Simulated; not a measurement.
# Relaxation around Mo on the V site in NaCaVO₄

Mo on the V site in NaCaVO₄, a crystal with space group Cmcm: charge state −1, in a supercell of 28 atoms whose total spin moment was set to 2 μB. The atoms were relaxed with PBEsol.

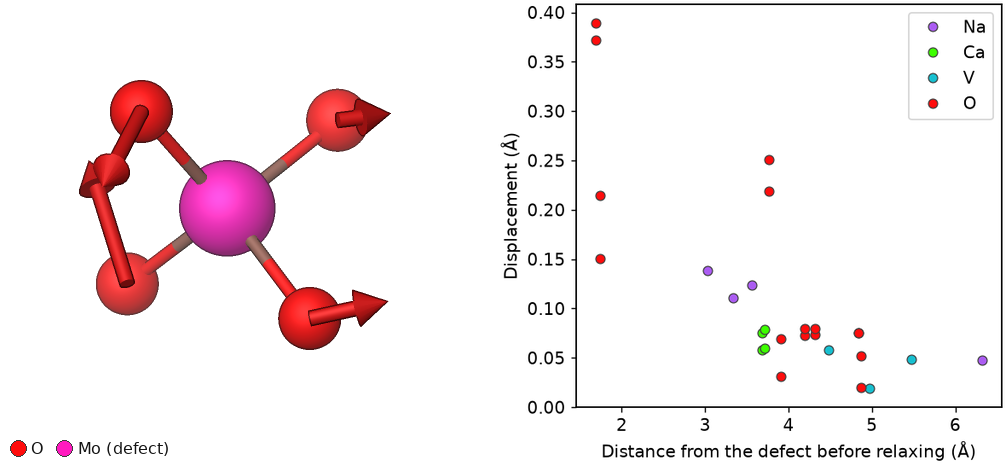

Left: the surroundings of the defect before relaxing, with arrows 4 times as long as the displacements. Right: how far each other atom moves.

The nearest neighbours of the Mo atom are four O. Their distance from it grows from 1.71 to 1.82 Å on average. Most of their motion is sideways. The largest displacement of another atom is 0.39 Å; beyond 2.9 Å, half the shortest distance between a defect and its periodic image, no atom moves by more than 0.26 Å.

Measured cost: 88 s on 4 threads of Arm Neoverse V1, shared host (relaxation of atoms, PBEsol, spin-polarised, Na4Ca4V3MoO16, 28 atoms, charge -1, k-mesh 1×1×1, cutoff 420 eV).
